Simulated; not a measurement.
# SrCl₂: how far functionals differ on the gap

SrCl₂, cubic, space group Fm3̄m (No. 225), a = 6.800 Å. Every run used the same cell, in the unnamed code. It was relaxed with LDA.

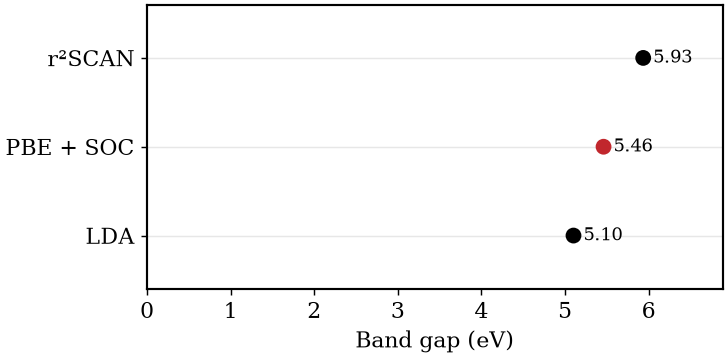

LDA gives the smallest gap, 5.10 eV, and r²SCAN the largest, 5.93 eV. All place the band edges at X, so the gap is direct.

Values given without a source come from calculations.

Wall times in the study that this comes from, which may hold more runs than are used here (LDA, SrCl2, 3 atoms), all on 2 threads of Arm Neoverse N1, shared host:

| program | run | k-mesh | cutoff | dense mesh | runs | wall time |
| --- | --- | --- | --- | --- | --- | --- |
| unnamed code | SCF | 4×4×4 | 420 eV | – | 1 | 0.92 s |
| unnamed code | cell relaxation | 6×6×6 | 420 eV | – | 3 | 4.1 to 4.8 s each |
| unnamed code | SCF, dense-mesh levels and bands, from a saved state | 6×6×6 | 420 eV | 14×14×14 | 1 | 8 s |
| unnamed code | SCF and states at listed k-points, from a saved state | 6×6×6 | 420 eV | – | 1 | 9.9 s |
| BoltzTraP2 | BoltzTraP2 interpolation and integration | – | – | 14×14×14 | 1 | 8.5 s |
| unnamed code | SCF and states at listed k-points | 6×6×6 | 420 eV | – | 4 | 2.1 to 3.6 s each |
| unnamed code | SCF | 6×6×6 | 420 eV | – | 1 | 3.5 s |
| unnamed code | relaxation of atoms and states at listed k-points | 6×6×6 | 420 eV | – | 2 | 7.7 to 8 s each |
| unnamed code | DFPT phonons | 6×6×6 | 420 eV | – | 1 | 27 s |
